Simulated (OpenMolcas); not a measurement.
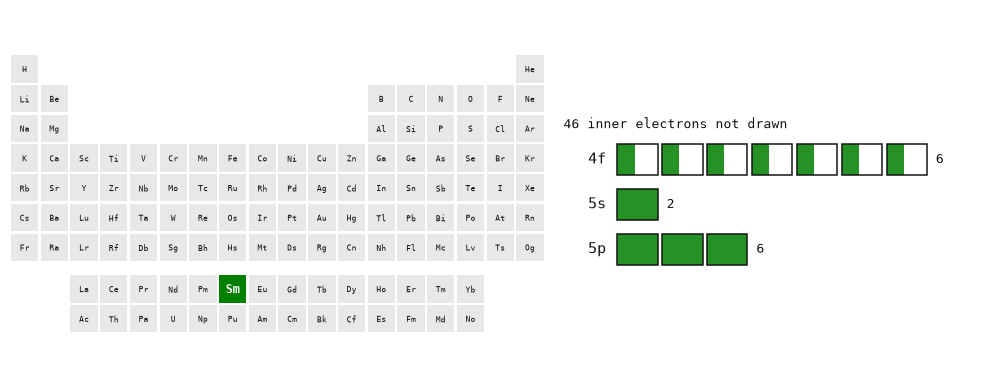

Left, the place of samarium in the periodic table; right, the outer shells of the leading configuration of the lowest level: a box for each of the 2l + 1 orbitals, shaded by the share of the shell that is filled, with the electron count at the right.

## Sm²⁺: multiconfigurational calculation (part 1 of 2)

System: Sm²⁺, among 8 point charges of −1 e at 2.48 Å, cube (Oh), whose field is part of the energies.
Method: state-averaged CASSCF, active space 6 electrons in the shell 4f, basis ANO-RCC-VDZP, DKH2 scalar Hamiltonian, spin-orbit coupling by RASSI with atomic mean-field integrals (OpenMolcas).

### Log (extracts)
```
--- SEWARD ---
Basis set label: SM.ANO-RCC...7S6P4D2F1G.

      Electronic valence basis set:
      ------------------
      Associated Effective Charge  62.000000 au
      Associated Actual Charge     62.000000 au
      Nuclear Model: Point charge

      Shell  nPrim  nBasis  Cartesian Spherical Contaminant
         s      25       7        X
         p      22       6        X
         d      15       4                 X
         f      11       2                 X
         g       4       1                 X
                  Relativistic Douglas-Kroll-Hess integrals:
                    - DKH order of Hamiltonian: 2
                    - DKH order of Properties : 0
                  Atomic mean-field integrals
--- RASSCF ---
Wave function specifications:
      -----------------------------

      Number of closed shell electrons          54
      Number of electrons in active shells       6
      Max number of holes in RAS1 space          0
      Max nr of electrons in RAS3 space          0
      Number of inactive orbitals               27
      Number of active orbitals                  7
      Number of secondary orbitals              34
      Spin quantum number                      3.0
      State symmetry                             1
Orbital specifications:
      -----------------------

      Symmetry species                           1   2
                                                ag  au
      Frozen orbitals                            0   0
      Inactive orbitals                         15  12
      Active orbitals                            0   7
      RAS1 orbitals                              0   0
      RAS2 orbitals                              0   7
      RAS3 orbitals                              0   0
      Secondary orbitals                        21  13
      Deleted orbitals                           0   0
      Number of basis functions                 36  32
      Number of CSFs                             7
      Number of root(s) required                 7
      Iter CI   SX   CI       RASSCF       Energy    max ROT     max BLB   max BLB  Level Ln srch  Step   QN
          iter iter root      energy       change     param      element    value   shift minimum  type update
 Nr of preliminary CI iterations:   1
      Total energies have been shifted. Add               -10000.00 au
        1   1    8    0  -421.28697383    0.00E+00  -2.50E-02   12  25 1  5.49E-02*  0.58   0.00    SX    NO
        2   1    8    0  -421.29173665   -4.76E-03*  1.54E-02    7  23 2  3.76E-02*  0.49   0.00    SX    NO
        3   1    8    0  -421.29324795   -1.51E-03* -1.04E-02   14  27 1  2.35E-02*  0.55   0.00    SX    NO
        4   1    8    0  -421.29394591   -6.98E-04*  6.59E-03   14  27 1 -1.59E-02*  0.51   0.00    SX    NO
        5   1    8    0  -421.29422291   -2.77E-04*  2.61E-03   14  27 1  1.05E-02*  0.54   0.60    LS   YES
        6   1    7    0  -421.29444776   -2.25E-04*  3.21E-04   11  21 2  8.65E-04*  0.53   1.01    QN   YES
        7   1    6    0  -421.29444995   -2.20E-06*  2.29E-04   12  22 2  4.24E-04*  0.53   1.71    LS   YES
        8   1    6    0  -421.29445041   -4.62E-07* -3.15E-05   12  22 2  1.09E-04*  0.53   1.00    QN   YES
        9   1    5    0  -421.29445045   -3.63E-08*  5.47E-06   15  16 1 -2.32E-05   0.53   1.08    QN   YES
       10   1    4    0  -421.29445045   -8.11E-10   1.96E-06   15  16 1 -6.87E-06   0.53   1.26    QN   YES
      Convergence after 10 iterations
       11   1    4    0  -421.29445045   -5.09E-11   1.96E-06   15  17 1  6.89E-07   0.53   1.26    QN   YES
      Natural orbitals and occupation numbers for root  1
      sym 2:   1.000000  -0.000000   1.000000   1.000000   1.000000   1.000000   1.000000
      Natural orbitals and occupation numbers for root  2
      sym 2:   1.000000   1.000000   1.000000   1.000000   1.000000   1.000000  -0.000000
      Natural orbitals and occupation numbers for root  3
      sym 2:   1.000000   1.000000   1.000000   1.000000   1.000000  -0.000000   1.000000
::    RASSCF root number  1 Total energy: -10421.29607523
::    RASSCF root number  2 Total energy: -10421.29446743
::    RASSCF root number  3 Total energy: -10421.29446743
::    RASSCF root number  4 Total energy: -10421.29446743
::    RASSCF root number  5 Total energy: -10421.29389188
::    RASSCF root number  6 Total energy: -10421.29389188
::    RASSCF root number  7 Total energy: -10421.29389188
--- RASSCF ---
Wave function specifications:
      -----------------------------

      Number of closed shell electrons          54
      Number of electrons in active shells       6
      Max number of holes in RAS1 space          0
      Max nr of electrons in RAS3 space          0
      Number of inactive orbitals               27
      Number of active orbitals                  7
      Number of secondary orbitals              34
      Spin quantum number                      2.0
      State symmetry                             1
Orbital specifications:
      -----------------------

      Symmetry species                           1   2
                                                ag  au
      Frozen orbitals                            0   0
      Inactive orbitals                         15  12
      Active orbitals                            0   7
      RAS1 orbitals                              0   0
      RAS2 orbitals                              0   7
      RAS3 orbitals                              0   0
      Secondary orbitals                        21  13
      Deleted orbitals                           0   0
      Number of basis functions                 36  32
      Number of CSFs                           140
      Number of root(s) required               140
      Iter CI   SX   CI       RASSCF       Energy    max ROT     max BLB   max BLB  Level Ln srch  Step   QN
          iter iter root      energy       change     param      element    value   shift minimum  type update
 Nr of preliminary CI iterations:   1
        1   1    0    0-10421.09426064    0.00E+00   0.00E+00   16  29 2 -1.80E-02*  0.00   0.00    SX    NO
      Natural orbitals and occupation numbers for root  1
      sym 2:   0.935143   0.791602   0.788572   0.886317   0.870734   0.792136   0.935495
      Natural orbitals and occupation numbers for root  2
      sym 2:   0.948019   0.791602   0.800531   0.947209   0.858868   0.846603   0.807168
      Natural orbitals and occupation numbers for root  3
      sym 2:   0.785961   0.822831   0.926532   0.775800   0.914186   0.915321   0.859369
::    RASSCF root number  1 Total energy: -10421.19604506
::    RASSCF root number  2 Total energy: -10421.19604506
::    RASSCF root number  3 Total energy: -10421.19566920
::    RASSCF root number  4 Total energy: -10421.19566920
::    RASSCF root number  5 Total energy: -10421.19566920
::    RASSCF root number  6 Total energy: -10421.18238579
::    RASSCF root number  7 Total energy: -10421.18238036
::    RASSCF root number  8 Total energy: -10421.18238036
::    RASSCF root number  9 Total energy: -10421.18238036
::    RASSCF root number 10 Total energy: -10421.18237769
::    RASSCF root number 11 Total energy: -10421.18237769
::    RASSCF root number 12 Total energy: -10421.18107154
::    RASSCF root number 13 Total energy: -10421.18107154
::    RASSCF root number 14 Total energy: -10421.18107154
::    RASSCF root number 15 Total energy: -10421.18092162
::    RASSCF root number 16 Total energy: -10421.18092162
::    RASSCF root number 17 Total energy: -10421.18092162
::    RASSCF root number 18 Total energy: -10421.18052259
::    RASSCF root number 19 Total energy: -10421.18052259
::    RASSCF root number 20 Total energy: -10421.18044640
::    RASSCF root number 21 Total energy: -10421.18044640
::    RASSCF root number 22 Total energy: -10421.18044640
::    RASSCF root number 23 Total energy: -10421.17667736
::    RASSCF root number 24 Total energy: -10421.17667736
::    RASSCF root number 25 Total energy: -10421.17667736
::    RASSCF root number 26 Total energy: -10421.17623788
::    RASSCF root number 27 Total energy: -10421.17623788
::    RASSCF root number 28 Total energy: -10421.17592741
::    RASSCF root number 29 Total energy: -10421.17592741
::    RASSCF root number 30 Total energy: -10421.17592741
--- RASSCF ---
Wave function specifications:
      -----------------------------

      Number of closed shell electrons          54
      Number of electrons in active shells       6
      Max number of holes in RAS1 space          0
      Max nr of electrons in RAS3 space          0
      Number of inactive orbitals               27
      Number of active orbitals                  7
      Number of secondary orbitals              34
      Spin quantum number                      1.0
      State symmetry                             1
Orbital specifications:
      -----------------------

      Symmetry species                           1   2
                                                ag  au
      Frozen orbitals                            0   0
      Inactive orbitals                         15  12
      Active orbitals                            0   7
      RAS1 orbitals                              0   0
      RAS2 orbitals                              0   7
      RAS3 orbitals                              0   0
      Secondary orbitals                        21  13
      Deleted orbitals                           0   0
      Number of basis functions                 36  32
      Number of CSFs                           588
      Number of root(s) required               162
      Iter CI   SX   CI       RASSCF       Energy    max ROT     max BLB   max BLB  Level Ln srch  Step   QN
          iter iter root      energy       change     param      element    value   shift minimum  type update
 Nr of preliminary CI iterations:   1
        1   1    0    0-10421.08797709    0.00E+00   0.00E+00   16  29 2 -1.93E-02*  0.00   0.00    SX    NO
      Natural orbitals and occupation numbers for root  1
      sym 2:   0.853098   0.798589   0.886100   0.843210   0.846367   0.886732   0.885904
      Natural orbitals and occupation numbers for root  2
      sym 2:   0.853320   0.798707   0.886076   0.840793   0.848319   0.885753   0.887031
      Natural orbitals and occupation numbers for root  3
      sym 2:   0.839339   0.798840   0.886939   0.849792   0.852867   0.885838   0.886386
::    RASSCF root number  1 Total energy: -10421.11238976
::    RASSCF root number  2 Total energy: -10421.11238976
::    RASSCF root number  3 Total energy: -10421.11238976
::    RASSCF root number  4 Total energy: -10421.10761333
::    RASSCF root number  5 Total energy: -10421.10761333
::    RASSCF root number  6 Total energy: -10421.10761333
::    RASSCF root number  7 Total energy: -10421.10752789
::    RASSCF root number  8 Total energy: -10421.10752789
::    RASSCF root number  9 Total energy: -10421.10750960
::    RASSCF root number 10 Total energy: -10421.10750960
::    RASSCF root number 11 Total energy: -10421.10750960
::    RASSCF root number 12 Total energy: -10421.10749355
::    RASSCF root number 13 Total energy: -10421.10741012
::    RASSCF root number 14 Total energy: -10421.10741012
::    RASSCF root number 15 Total energy: -10421.10741012
::    RASSCF root number 16 Total energy: -10421.10704261
::    RASSCF root number 17 Total energy: -10421.10704261
::    RASSCF root number 18 Total energy: -10421.10704261
::    RASSCF root number 19 Total energy: -10421.10702979
::    RASSCF root number 20 Total energy: -10421.10702979
::    RASSCF root number 21 Total energy: -10421.10671566
::    RASSCF root number 22 Total energy: -10421.10671566
::    RASSCF root number 23 Total energy: -10421.10671566
::    RASSCF root number 24 Total energy: -10421.10670613
::    RASSCF root number 25 Total energy: -10421.10670613
::    RASSCF root number 26 Total energy: -10421.10670613
::    RASSCF root number 27 Total energy: -10421.10381531
::    RASSCF root number 28 Total energy: -10421.10381531
::    RASSCF root number 29 Total energy: -10421.10381531
::    RASSCF root number 30 Total energy: -10421.10374497
--- RASSCF ---
Wave function specifications:
      -----------------------------

      Number of closed shell electrons          54
      Number of electrons in active shells       6
      Max number of holes in RAS1 space          0
      Max nr of electrons in RAS3 space          0
      Number of inactive orbitals               27
      Number of active orbitals                  7
      Number of secondary orbitals              34
      Spin quantum number                      0.0
      State symmetry                             1
Orbital specifications:
      -----------------------

      Symmetry species                           1   2
                                                ag  au
      Frozen orbitals                            0   0
      Inactive orbitals                         15  12
      Active orbitals                            0   7
      RAS1 orbitals                              0   0
      RAS2 orbitals                              0   7
      RAS3 orbitals                              0   0
      Secondary orbitals                        21  13
      Deleted orbitals                           0   0
      Number of basis functions                 36  32
      Number of CSFs                           490
      Number of root(s) required               162
      Iter CI   SX   CI       RASSCF       Energy    max ROT     max BLB   max BLB  Level Ln srch  Step   QN
          iter iter root      energy       change     param      element    value   shift minimum  type update
 Nr of preliminary CI iterations:   1
        1   1    0    0-10421.04082659    0.00E+00   0.00E+00   16  29 2 -2.36E-02*  0.00   0.00    SX    NO
      Natural orbitals and occupation numbers for root  1
      sym 2:   0.845928   0.802812   0.886468   0.845928   0.845928   0.886468   0.886468
      Natural orbitals and occupation numbers for root  2
      sym 2:   0.873279   0.404554   0.991869   0.873279   0.873279   0.991869   0.991869
      Natural orbitals and occupation numbers for root  3
      sym 2:   0.962321   0.344294   1.010842   0.776440   0.903926   0.984525   1.017651
::    RASSCF root number  1 Total energy: -10421.07465330
::    RASSCF root number  2 Total energy: -10421.07123873
::    RASSCF root number  3 Total energy: -10421.07123198
::    RASSCF root number  4 Total energy: -10421.07123198
::    RASSCF root number  5 Total energy: -10421.07123198
::    RASSCF root number  6 Total energy: -10421.07122699
::    RASSCF root number  7 Total energy: -10421.07122699
::    RASSCF root number  8 Total energy: -10421.07122699
::    RASSCF root number  9 Total energy: -10421.07122389
::    RASSCF root number 10 Total energy: -10421.07039298
::    RASSCF root number 11 Total energy: -10421.07039298
::    RASSCF root number 12 Total energy: -10421.07039298
::    RASSCF root number 13 Total energy: -10421.07036467
::    RASSCF root number 14 Total energy: -10421.07036467
::    RASSCF root number 15 Total energy: -10421.07028573
::    RASSCF root number 16 Total energy: -10421.07028573
::    RASSCF root number 17 Total energy: -10421.07028573
::    RASSCF root number 18 Total energy: -10421.07010354
::    RASSCF root number 19 Total energy: -10421.07010354
::    RASSCF root number 20 Total energy: -10421.07010354
::    RASSCF root number 21 Total energy: -10421.06996253
::    RASSCF root number 22 Total energy: -10421.06996253
::    RASSCF root number 23 Total energy: -10421.06994292
::    RASSCF root number 24 Total energy: -10421.06994292
::    RASSCF root number 25 Total energy: -10421.06994292
::    RASSCF root number 26 Total energy: -10421.06991599
::    RASSCF root number 27 Total energy: -10421.06566811
::    RASSCF root number 28 Total energy: -10421.06566811
::    RASSCF root number 29 Total energy: -10421.06566811
::    RASSCF root number 30 Total energy: -10421.06562428
```

(Continued in part 2.) Outcome of the run: converged.

Time and hardware: the OpenMolcas run behind this took 96 s of wall time on one thread of Arm Neoverse V1. The command was `OMP_NUM_THREADS=1 MOLCAS_MEM=2252 MOLCAS_PROJECT=a pymolcas a.inp > a.log`. The host was shared with other jobs, which can slow a run.
